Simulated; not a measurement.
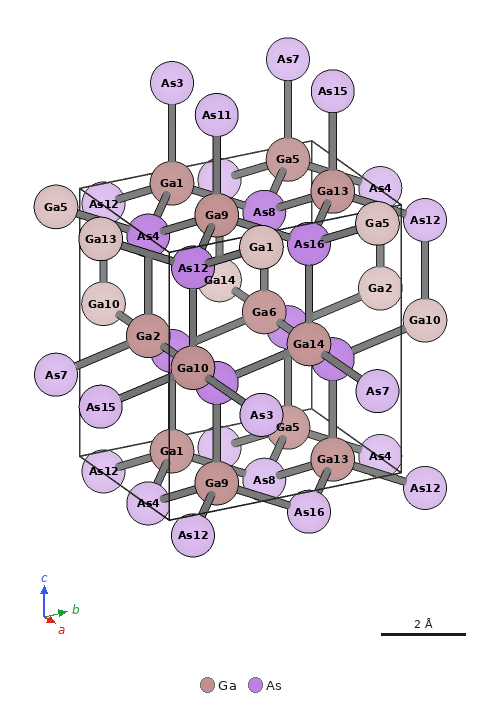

The structure as given in the input (ball-and-stick view of the cell of the calculation, seen slightly off an axis; neighbours outside the cell are drawn fainter; atoms are numbered from 1 in the order of the input). An atom can appear more than once, as a periodic image. Near neighbours in the periodic cell (some may lie outside the picture): Ga has 4 As at 2.45 to 2.46 Å; As has 4 Ga at 2.45 to 2.46 Å.

GaAs: molecular dynamics (part 1 of 2)

GaAs (P6₃mc, 16 atoms in the cell), computed with DFT, PBE, plane waves, PAW, no spin polarisation.

The structure derives from a Materials Project entry. The geometry comes from this level: r2SCAN. It belongs to a series of runs on one base structure; here: NVT, Nosé–Hoover thermostat at 100 K. Figures and captions count atoms from 1; the log counts them from 0 in places.

**The input**
```yaml
crystal:
  lattice:
    - [7.9898178864, -1.0e-10, 0.0]
    - [-3.9949089432, 6.9193852613, 0.0]
    - [0.0, 0.0, 6.5830331066]
  atoms:
    - { symbol: Ga, position: [0.1666666667, 0.3333333333, 1.0000464728] }
    - { symbol: Ga, position: [0.3333333333, 0.1666666667, 0.5000464728] }
    - { symbol: As, position: [0.1666666667, 0.3333333333, 0.3739535272] }
    - { symbol: As, position: [0.3333333333, 0.1666666667, 0.8739535272] }
    - { symbol: Ga, position: [0.1666666667, 0.8333333333, 1.0000464728] }
    - { symbol: Ga, position: [0.3333333333, 0.6666666667, 0.5000464728] }
    - { symbol: As, position: [0.1666666667, 0.8333333333, 0.3739535272] }
    - { symbol: As, position: [0.3333333333, 0.6666666667, 0.8739535272] }
    - { symbol: Ga, position: [0.6666666667, 0.3333333333, 1.0000464728] }
    - { symbol: Ga, position: [0.8333333333, 0.1666666667, 0.5000464728] }
    - { symbol: As, position: [0.6666666667, 0.3333333333, 0.3739535272] }
    - { symbol: As, position: [0.8333333333, 0.1666666667, 0.8739535272] }
    - { symbol: Ga, position: [0.6666666667, 0.8333333333, 1.0000464728] }
    - { symbol: Ga, position: [0.8333333333, 0.6666666667, 0.5000464728] }
    - { symbol: As, position: [0.6666666667, 0.8333333333, 0.3739535272] }
    - { symbol: As, position: [0.8333333333, 0.6666666667, 0.8739535272] }
kpoints:
  mp_grid: { grid: [3, 3, 2] }
hamiltonian:
  xc: pbe
scf:
  occupations: { method: fermi_dirac, width: 0.02 }
md:
  ensemble: nvt_nose_hoover
  temperature: 100
  timestep: 1.5
  n_steps: 40
  initial_velocities: maxwell_boltzmann
  seed: 4341
```

Hardware: 4 threads of Arm Neoverse V1, 112 GiB of memory available, shared host.

Launched with:
```bash
dft run input.yaml --threads 4 --pin off --max-ram 4608MiB --backend cpu --events-out ev --progress --plain --runs-dir out
```

**What the program printed**
```
Warning: md: disabling space-group detection — thermal motion breaks the input geometry's symmetry, so no spatial operation reduces the k-mesh or symmetrises the density; time reversal is kept, so that k and −k are solved as one point where they differ and the mesh holds both, and exact exchange and, on two spinor components, a DFT+U term hold to it where the run has them: on two components no moment then forms, and a state that bears one, which a typed moment (crystal.atoms[].spin; refused beside efield: under a hybrid functional) reaches, can lie lower, under hf by electronvolts; crystal.symmetry.detect: false (a key that needs symmetry detection or time reversal refuses this as the deck is read) with time_reversal: false beside it drops time reversal too
Engine: dft, aarch64-unknown-linux-gnu
Pseudopotentials: kind: paw
Pseudopotential: Ga, paw, valence charge 13, recommended cutoff 420 eV (normal), Ga.paw
Pseudopotential: As, paw, valence charge 15, recommended cutoff 420 eV (normal), As.paw
Functional definition: PBE
  parameter kappa = 0.804
  parameter beta = 0.06672455060314922
  exchange = pbe_x(kappa = kappa, mu = beta*pi^2/3)
  correlation = pbe_c(beta = beta)
Crystal: 16 atoms, lattice volume = 363.941 Å³
Basis set: ecut = 420 eV, 7109 PW (Γ), exchange–correlation on 108×108×90 points (8 copies of the dense FFT grid, shifted against one another)
Bands: 135, of which v1, the nominal top of the filled ones, is band 112 counted from 1 (111 counted from 0)
Symmetry: 1 space group operations
k-points: 10 of 18 (time reversal used)
Non-local potential: Ga, projectors of the file, l = 0: 2, l = 1: 2, l = 2: 3, l = 3: 1
Non-local potential: As, projectors of the file, l = 0: 2, l = 1: 2, l = 2: 3, l = 3: 1
PAW form: soft (Blöchl's): semilocal exchange-correlation on the pseudo side does not see the compensation charge
PAW one-centre angular grid: Ga, 590 points (default); XC on 64 Gauss nodes
PAW one-centre angular grid: As, 590 points (default); XC on 64 Gauss nodes
Initial density: superposition of atomic densities (neutral atoms: chi_scale 0, normalization atom), corrected by the library's trained network
Initial wavefunctions: pseudopotential atomic-orbital guess
Functional: x = pbe(κ = 0.804, μ = 0.2195149727645171), c = pbe(β = 0.06672455060314922)
SCF iter   1: F=—  HF=-69118.542028 eV  |F-HF|=—  |Δ(HF+E_count)|=         —  Δρ=1.58e-3  dr2=1.43e-2  ethr=1.77e-3  ⟨swp⟩=6.0  Hψ=4618  notcnv=0  defer=11
preconditioner: auto → Resta (q_TF=auto, 2.516 Å⁻¹)  ε∞=3.6  [insulator: Δε(μ)=0.460 eV  Ē_g=14.517 eV  σ=0.020 eV  W_gap=1.00  n_scr=94 (ndim 8)  ℏωp=23.4 eV  f_vac=0.083  D(μ)=0.00/eV (n_scr^D=0)  ε∞_Penn≈3.6]
SCF iter   2: F=—  HF=-69118.532263 eV  |F-HF|=—  |Δ(HF+E_count)|=   9.77e-3  Δρ=8.35e-4  dr2=3.16e-3  ethr=6.38e-6  ⟨swp⟩=2.0  Hψ=2359  notcnv=0  defer=151
SCF iter   3: F=—  HF=-69118.531961 eV  |F-HF|=—  |Δ(HF+E_count)|=   3.02e-4  Δρ=3.80e-4  dr2=7.35e-4  ethr=1.41e-6  ⟨swp⟩=2.0  Hψ=1917  notcnv=0  defer=151
SCF iter   4: F=—  HF=-69118.532072 eV  |F-HF|=—  |Δ(HF+E_count)|=   1.11e-4  Δρ=1.56e-4  dr2=9.34e-5  ethr=3.28e-7  ⟨swp⟩=3.0  Hψ=1919  notcnv=0  defer=151
SCF iter   5: F=—  HF=-69118.532054 eV  |F-HF|=—  |Δ(HF+E_count)|=   1.87e-5  Δρ=4.57e-5  dr2=8.17e-6  ethr=4.17e-8  ⟨swp⟩=2.0  Hψ=1919  notcnv=0  defer=151
SCF iter   6: F=—  HF=-69118.532139 eV  |F-HF|=—  |Δ(HF+E_count)|=   8.50e-5  Δρ=1.08e-5  dr2=3.13e-7  ethr=3.65e-9  ⟨swp⟩=2.0  Hψ=1919  notcnv=0  defer=151
SCF iter   7: F=—  HF=-69118.532139 eV  |F-HF|=—  |Δ(HF+E_count)|=   3.46e-7  Δρ=2.52e-6  dr2=2.06e-8  ethr=1.40e-10  ⟨swp⟩=2.0  Hψ=2319  notcnv=0  defer=151
SCF iter   8: F=-69118.532139 eV  HF=-69118.532139 eV  |F-HF|=6.56e-9  |Δ(HF+E_count)|=   1.94e-8  Δρ=7.69e-7  dr2=2.13e-9  ethr=7.14e-12  ⟨swp⟩=4.0  Hψ=4749  notcnv=0
SCF 1 converged in 8 iterations: F = -69118.532139 eV  dr2 = 2.13e-9
  greatest PAW one-centre occupation: 0.999 electrons in one spin orbital (limit 2), on the As atom at site 15 (counted from 0), in its partial waves of l = 2
md step     0: t =     0.00 fs  T =   100.0 K  F+E_penalty+E_count = -69118.53213895 eV  E_kin = 0.193890 eV  conserved = -69118.33824895 eV  (8 SCF iters)
Initial density: handed on by an earlier stage of this run
Initial wavefunctions: those handed on with the density
iter 1 solved again at ethr=5.75e-8 eV; its pass at ethr=3.10e-3 eV (dr2=1.29e-4 eV) is discarded
SCF iter   1: F=—  HF=-69118.531588 eV  |F-HF|=—  |Δ(HF+E_count)|=         —  Δρ=2.92e-4  dr2=1.28e-4  ethr=5.75e-8  ⟨swp⟩=5.8  Hψ=5839  notcnv=0  defer=2
preconditioner: auto → Resta (q_TF=auto, 2.516 Å⁻¹)  ε∞=3.6  [insulator: Δε(μ)=0.466 eV  Ē_g=14.506 eV  σ=0.020 eV  W_gap=1.00  n_scr=94 (ndim 8)  ℏωp=23.4 eV  f_vac=0.078  D(μ)=0.00/eV (n_scr^D=0)  ε∞_Penn≈3.6]
SCF iter   2: F=—  HF=-69118.531571 eV  |F-HF|=—  |Δ(HF+E_count)|=   1.65e-5  Δρ=1.46e-4  dr2=3.06e-5  ethr=5.70e-8  ⟨swp⟩=2.0  Hψ=2112  notcnv=0  defer=3
SCF iter   3: F=—  HF=-69118.531513 eV  |F-HF|=—  |Δ(HF+E_count)|=   5.78e-5  Δρ=1.73e-5  dr2=9.65e-7  ethr=1.37e-8  ⟨swp⟩=2.0  Hψ=2040  notcnv=0  defer=3
SCF iter   4: F=—  HF=-69118.531585 eV  |F-HF|=—  |Δ(HF+E_count)|=   7.16e-5  Δρ=9.06e-6  dr2=2.33e-7  ethr=4.31e-10  ⟨swp⟩=2.0  Hψ=2430  notcnv=0  defer=3
SCF iter   5: F=—  HF=-69118.531585 eV  |F-HF|=—  |Δ(HF+E_count)|=   2.23e-7  Δρ=2.34e-6  dr2=2.00e-8  ethr=1.04e-10  ⟨swp⟩=2.0  Hψ=2430  notcnv=0  defer=3
SCF iter   6: F=-69118.531585 eV  HF=-69118.531585 eV  |F-HF|=1.88e-9  |Δ(HF+E_count)|=   1.28e-8  Δρ=8.13e-7  dr2=3.53e-9  ethr=7.14e-12  ⟨swp⟩=4.0  Hψ=4729  notcnv=0
SCF 2 converged in 6 iterations: F = -69118.531585 eV  dr2 = 3.53e-9
  greatest PAW one-centre occupation: 0.999 electrons in one spin orbital (limit 2), on the As atom at site 6 (counted from 0), in its partial waves of l = 2
md step     1: t =     1.50 fs  T =    99.7 K  F+E_penalty+E_count = -69118.53158483 eV  E_kin = 0.193337 eV  conserved = -69118.33824803 eV  (6 SCF iters)
[... from here on the SCF iterations and repeated set-up lines of each step are left out, up to the last step ...]
SCF 3 converged in 6 iterations: F = -69118.529883 eV  dr2 = 3.80e-9
md step     2: t =     3.00 fs  T =    98.8 K  F+E_penalty+E_count = -69118.52988284 eV  E_kin = 0.191637 eV  conserved = -69118.33824585 eV  (6 SCF iters)
SCF 4 converged in 6 iterations: F = -69118.527066 eV  dr2 = 3.56e-9
md step     3: t =     4.50 fs  T =    97.4 K  F+E_penalty+E_count = -69118.52706556 eV  E_kin = 0.188825 eV  conserved = -69118.33824252 eV  (6 SCF iters)
SCF 5 converged in 6 iterations: F = -69118.523184 eV  dr2 = 3.58e-9
md step     4: t =     6.00 fs  T =    95.4 K  F+E_penalty+E_count = -69118.52318444 eV  E_kin = 0.184952 eV  conserved = -69118.33823809 eV  (6 SCF iters)
SCF 6 converged in 2 iterations: F = -69118.518309 eV  dr2 = 1.55e-9
md step     5: t =     7.50 fs  T =    92.9 K  F+E_penalty+E_count = -69118.51830873 eV  E_kin = 0.180089 eV  conserved = -69118.33823265 eV  (2 SCF iters)
SCF 7 converged in 2 iterations: F = -69118.512524 eV  dr2 = 3.76e-9
md step     6: t =     9.00 fs  T =    89.9 K  F+E_penalty+E_count = -69118.51252405 eV  E_kin = 0.174323 eV  conserved = -69118.33822628 eV  (2 SCF iters)
SCF 8 converged in 2 iterations: F = -69118.505931 eV  dr2 = 6.50e-9
md step     7: t =    10.50 fs  T =    86.5 K  F+E_penalty+E_count = -69118.50593076 eV  E_kin = 0.167757 eV  conserved = -69118.33821915 eV  (2 SCF iters)
SCF 9 converged in 2 iterations: F = -69118.498642 eV  dr2 = 5.25e-9
md step     8: t =    12.00 fs  T =    82.8 K  F+E_penalty+E_count = -69118.49864199 eV  E_kin = 0.160506 eV  conserved = -69118.33821136 eV  (2 SCF iters)
SCF 10 converged in 2 iterations: F = -69118.490781 eV  dr2 = 1.90e-9
md step     9: t =    13.50 fs  T =    78.8 K  F+E_penalty+E_count = -69118.49078148 eV  E_kin = 0.152694 eV  conserved = -69118.33820301 eV  (2 SCF iters)
SCF 11 converged in 5 iterations: F = -69118.482481 eV  dr2 = 1.44e-8
md step    10: t =    15.00 fs  T =    74.5 K  F+E_penalty+E_count = -69118.48248129 eV  E_kin = 0.144455 eV  conserved = -69118.33819426 eV  (5 SCF iters)
SCF 12 converged in 3 iterations: F = -69118.473879 eV  dr2 = 1.18e-8
md step    11: t =    16.50 fs  T =    70.1 K  F+E_penalty+E_count = -69118.47387931 eV  E_kin = 0.135928 eV  conserved = -69118.33818527 eV  (3 SCF iters)
SCF 13 converged in 2 iterations: F = -69118.465117 eV  dr2 = 6.95e-9
md step    12: t =    18.00 fs  T =    65.6 K  F+E_penalty+E_count = -69118.46511669 eV  E_kin = 0.127254 eV  conserved = -69118.33817628 eV  (2 SCF iters)
SCF 14 converged in 2 iterations: F = -69118.456335 eV  dr2 = 1.13e-8
md step    13: t =    19.50 fs  T =    61.2 K  F+E_penalty+E_count = -69118.45633527 eV  E_kin = 0.118575 eV  conserved = -69118.33816748 eV  (2 SCF iters)
SCF 15 converged in 2 iterations: F = -69118.447675 eV  dr2 = 1.19e-8
md step    14: t =    21.00 fs  T =    56.7 K  F+E_penalty+E_count = -69118.44767500 eV  E_kin = 0.110030 eV  conserved = -69118.33815896 eV  (2 SCF iters)
SCF 16 converged in 2 iterations: F = -69118.439271 eV  dr2 = 1.08e-8
md step    15: t =    22.50 fs  T =    52.5 K  F+E_penalty+E_count = -69118.43927138 eV  E_kin = 0.101755 eV  conserved = -69118.33815082 eV  (2 SCF iters)
SCF 17 converged in 2 iterations: F = -69118.431253 eV  dr2 = 1.43e-8
md step    16: t =    24.00 fs  T =    48.4 K  F+E_penalty+E_count = -69118.43125307 eV  E_kin = 0.093876 eV  conserved = -69118.33814321 eV  (2 SCF iters)
SCF 18 converged in 2 iterations: F = -69118.423740 eV  dr2 = 1.49e-8
md step    17: t =    25.50 fs  T =    44.6 K  F+E_penalty+E_count = -69118.42373960 eV  E_kin = 0.086513 eV  conserved = -69118.33813632 eV  (2 SCF iters)
SCF 19 converged in 2 iterations: F = -69118.416839 eV  dr2 = 1.42e-8
md step    18: t =    27.00 fs  T =    41.1 K  F+E_penalty+E_count = -69118.41683933 eV  E_kin = 0.079773 eV  conserved = -69118.33813030 eV  (2 SCF iters)
SCF 20 converged in 3 iterations: F = -69118.410648 eV  dr2 = 9.72e-9
md step    19: t =    28.50 fs  T =    38.0 K  F+E_penalty+E_count = -69118.41064760 eV  E_kin = 0.073748 eV  conserved = -69118.33812526 eV  (3 SCF iters)
SCF 21 converged in 5 iterations: F = -69118.405245 eV  dr2 = 6.09e-9
md step    20: t =    30.00 fs  T =    35.3 K  F+E_penalty+E_count = -69118.40524509 eV  E_kin = 0.068521 eV  conserved = -69118.33812120 eV  (5 SCF iters)
SCF 22 converged in 3 iterations: F = -69118.400697 eV  dr2 = 8.59e-9
md step    21: t =    31.50 fs  T =    33.1 K  F+E_penalty+E_count = -69118.40069666 eV  E_kin = 0.064155 eV  conserved = -69118.33811817 eV  (3 SCF iters)
SCF 23 converged in 2 iterations: F = -69118.397050 eV  dr2 = 1.06e-8
md step    22: t =    33.00 fs  T =    31.3 K  F+E_penalty+E_count = -69118.39705035 eV  E_kin = 0.060700 eV  conserved = -69118.33811630 eV  (2 SCF iters)
SCF 24 converged in 2 iterations: F = -69118.394337 eV  dr2 = 1.57e-8
md step    23: t =    34.50 fs  T =    30.0 K  F+E_penalty+E_count = -69118.39433670 eV  E_kin = 0.058186 eV  conserved = -69118.33811560 eV  (2 SCF iters)
SCF 25 converged in 2 iterations: F = -69118.392569 eV  dr2 = 8.37e-9
md step    24: t =    36.00 fs  T =    29.2 K  F+E_penalty+E_count = -69118.39256856 eV  E_kin = 0.056628 eV  conserved = -69118.33811600 eV  (2 SCF iters)
SCF 26 converged in 2 iterations: F = -69118.391741 eV  dr2 = 3.55e-9
md step    25: t =    37.50 fs  T =    28.9 K  F+E_penalty+E_count = -69118.39174107 eV  E_kin = 0.056026 eV  conserved = -69118.33811748 eV  (2 SCF iters)
SCF 27 converged in 2 iterations: F = -69118.391832 eV  dr2 = 1.45e-8
md step    26: t =    39.00 fs  T =    29.1 K  F+E_penalty+E_count = -69118.39183205 eV  E_kin = 0.056359 eV  conserved = -69118.33811999 eV  (2 SCF iters)
SCF 28 converged in 3 iterations: F = -69118.392803 eV  dr2 = 8.95e-9
md step    27: t =    40.50 fs  T =    29.7 K  F+E_penalty+E_count = -69118.39280276 eV  E_kin = 0.057594 eV  conserved = -69118.33812347 eV  (3 SCF iters)
SCF 29 converged in 2 iterations: F = -69118.394599 eV  dr2 = 6.53e-9
md step    28: t =    42.00 fs  T =    30.8 K  F+E_penalty+E_count = -69118.39459884 eV  E_kin = 0.059681 eV  conserved = -69118.33812782 eV  (2 SCF iters)
SCF 30 converged in 3 iterations: F = -69118.397152 eV  dr2 = 4.53e-10
md step    29: t =    43.50 fs  T =    32.3 K  F+E_penalty+E_count = -69118.39715159 eV  E_kin = 0.062558 eV  conserved = -69118.33813296 eV  (3 SCF iters)
SCF 31 converged in 5 iterations: F = -69118.400379 eV  dr2 = 5.39e-9
md step    30: t =    45.00 fs  T =    34.1 K  F+E_penalty+E_count = -69118.40037942 eV  E_kin = 0.066147 eV  conserved = -69118.33813882 eV  (5 SCF iters)
SCF 32 converged in 2 iterations: F = -69118.404190 eV  dr2 = 8.78e-9
md step    31: t =    46.50 fs  T =    36.3 K  F+E_penalty+E_count = -69118.40418965 eV  E_kin = 0.070363 eV  conserved = -69118.33814521 eV  (2 SCF iters)
SCF 33 converged in 2 iterations: F = -69118.408480 eV  dr2 = 1.16e-8
md step    32: t =    48.00 fs  T =    38.7 K  F+E_penalty+E_count = -69118.40848028 eV  E_kin = 0.075109 eV  conserved = -69118.33815198 eV  (2 SCF iters)
SCF 34 converged in 2 iterations: F = -69118.413142 eV  dr2 = 8.01e-9
md step    33: t =    49.50 fs  T =    41.4 K  F+E_penalty+E_count = -69118.41314206 eV  E_kin = 0.080281 eV  conserved = -69118.33815905 eV  (2 SCF iters)
SCF 35 converged in 2 iterations: F = -69118.418061 eV  dr2 = 6.74e-9
md step    34: t =    51.00 fs  T =    44.2 K  F+E_penalty+E_count = -69118.41806054 eV  E_kin = 0.085769 eV  conserved = -69118.33816626 eV  (2 SCF iters)
SCF 36 converged in 2 iterations: F = -69118.423118 eV  dr2 = 1.29e-8
```

The PBE dynamics run behind this (16 atoms in its input) took 6.7 min on 4 threads of Arm Neoverse V1. The machine was shared with other jobs. The program was a development build.
